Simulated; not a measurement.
Run report: Ti₂O₃, single-point calculation (part 1 of 3)

The run: single-point calculation of Ti₂O₃ (10 atoms in the cell). Method and program: DFT r2SCAN, scalar-relativistic, plane waves, PAW, spin-polarised.

The structure derives from a Materials Project entry. Figures and captions count atoms from 1; the log counts them from 0 in places.

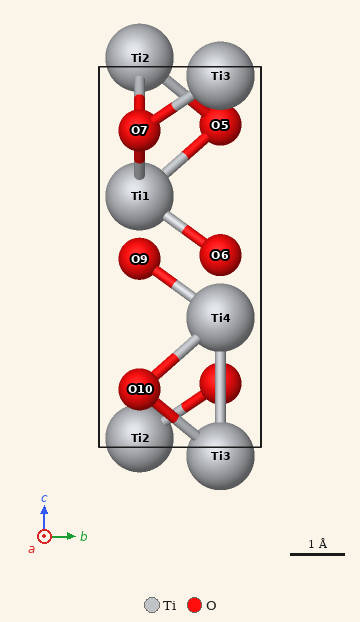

The input geometry (ball-and-stick view of the cell of the calculation, along the a axis; atoms are numbered from 1 in the order of the input). An atom can appear more than once, as a periodic image.

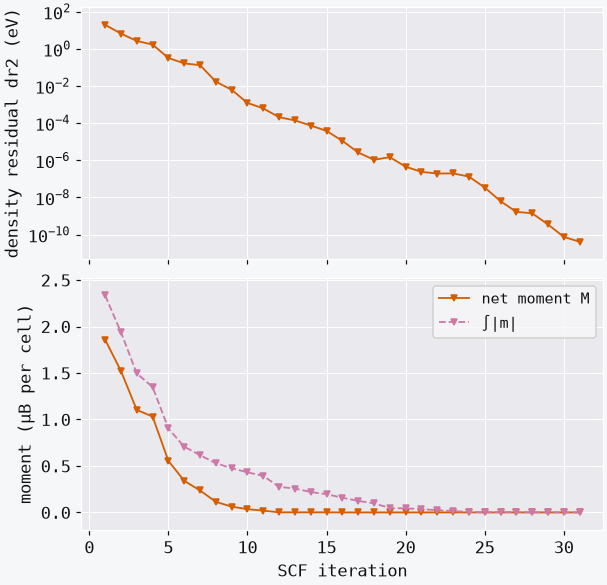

Convergence of the self-consistent field: density residual dr2 and magnetic moment against the SCF iteration. The residual falls almost steadily, with no more than small rises. The net moment goes from 1.9 to 0.0 μB per cell, and ∫|m| falls to zero.

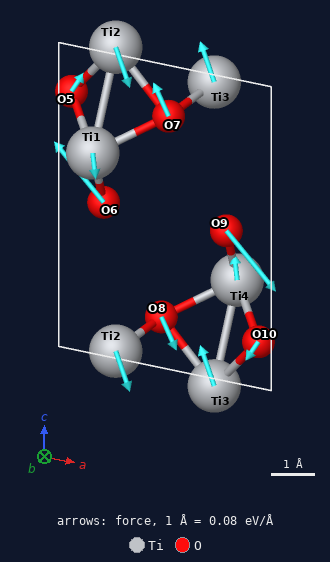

Forces on the atoms as teal arrows (ball-and-stick view of the cell of the calculation, along the b axis; atoms are numbered from 1 in the order of the input). The largest act on O6, O9 (0.15 eV/Å); Ti2, Ti3 (0.08 eV/Å); O7, O8 (0.07 eV/Å); Ti1, Ti4 (0.05 eV/Å). The geometry is not a stationary point of this energy.

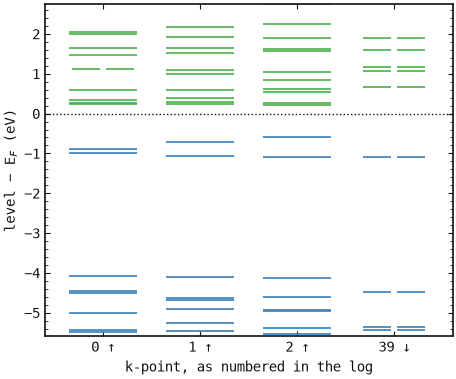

Kohn–Sham levels near the Fermi level (dotted) at the few k-points that the log prints; levels within 0.02 eV of each other stand side by side. Among these points the highest filled and lowest empty levels are 0.80 eV apart; the gap on the full mesh, 0.35 eV, has an edge at a point that isn't printed.

The input that produced these results follows, with the program's output.

Input:
```yaml
crystal:
  lattice:
    - [5.1555033072, 0.0, 0.0]
    - [0.0, 3.0149673, 0.0]
    - [-1.4725140342, 0.0, 7.0798781824]
  atoms:
    - { symbol: Ti, position: [0.159344, 0.25, 0.6596335], spin: 1.0 }
    - { symbol: Ti, position: [0.26757601, 0.25, 0.02354785], spin: 1.0 }
    - { symbol: Ti, position: [0.73242399, 0.75, 0.97645215], spin: 1.0 }
    - { symbol: Ti, position: [0.840656, 0.75, 0.3403665], spin: 1.0 }
    - { symbol: O, position: [0.05941286, 0.75, 0.84812876] }
    - { symbol: O, position: [0.21069057, 0.75, 0.50475977] }
    - { symbol: O, position: [0.51716424, 0.25, 0.83273224] }
    - { symbol: O, position: [0.48283576, 0.75, 0.16726776] }
    - { symbol: O, position: [0.78930943, 0.25, 0.49524023] }
    - { symbol: O, position: [0.94058714, 0.25, 0.15187124] }
basis:
  ecutwfc: 500
kpoints:
  mp_grid: { grid: [4, 6, 4] }
hamiltonian:
  xc: r2scan
scf:
  occupations: { method: gaussian, width: 0.1 }
  lower_state_search: "off"
output:
  forces: true
  stress: true
  eigenvalues: true
  populations: true
magnetization:
  spin_polarized: true
```

Launch command:
```bash
dft run input.yaml --threads 2 --pin off --max-ram 5120MiB --backend cpu --events-out ev --progress --plain --runs-dir out
```

The program's output:
```
Engine: dft, x86_64-unknown-linux-gnu
Pseudopotentials: kind: paw
Pseudopotential: Ti, paw, valence charge 12, recommended cutoff 500 eV (meta_gga), Ti.paw
Pseudopotential: O, paw, valence charge 6, recommended cutoff 500 eV (meta_gga), O.paw
Functional definition: r2SCAN
  parameter k0 = 0.174
  parameter k1 = 0.065
  parameter a1 = 4.9479
  exchange = r2scan_x(k0 = k0, k1 = k1, a1 = a1)
  correlation = r2scan_c
Crystal: 10 atoms, lattice volume = 110.047 Å³
Basis set: ecut = 500 eV, 2813 PW (Γ), exchange–correlation on 160×96×216 points (64 copies of the dense FFT grid, shifted against one another)
Bands: 54, of which v1, the nominal top of the filled ones, is band 42 counted from 1 (41 counted from 0)
Symmetry: 4 space group operations
Space group: P21/m (ITA 11), of the structure as read, at distance tolerance 4.8e-5 Å
Magnetic group: BNS 11.50 (UNI 57), of the structure as read, at distance tolerance 4.8e-5 Å
k-points: 40 of 96
Non-local potential: Ti, projectors of the file, l = 0: 3, l = 1: 2, l = 2: 3, l = 3: 1
Non-local potential: O, projectors of the file, l = 0: 2, l = 1: 2, l = 2: 1
PAW form: soft (Blöchl's): semilocal exchange-correlation on the pseudo side does not see the compensation charge
PAW frozen core: Ti, regenerated for the run's functional (the file was generated under x = pbe(κ = 0.804, μ = 0.2195149727645171), c = pbe(β = 0.06672455060314922))
PAW frozen core: O, regenerated for the run's functional (the file was generated under x = pbe(κ = 0.804, μ = 0.2195149727645171), c = pbe(β = 0.06672455060314922))
PAW one-centre angular grid: Ti, 590 points (default); XC on 160 Gauss nodes
PAW one-centre angular grid: O, 302 points (default); XC on 160 Gauss nodes
Initial density: superposition of atomic densities (chi_scale 0.1, normalization cell, long waves kept (reshape's long-wave potential 0.39 eV rms))
Starting moments: Σ|m| = 4 μB on 4 of 10 sites
Initial wavefunctions: pseudopotential atomic-orbital guess
Functional: x = r2scan, c = r2scan; τ floored in thin density (d = 2e-4 eV/Å³)
```

Time and hardware: a run of the r2SCAN single point behind this (10 atoms in its input) needed 54 s of wall time on 2 threads of Intel Xeon 6975P-C (Granite Rapids), with a peak memory of 0.93 GiB. The host was shared, so the time is rough. The program was a development build.
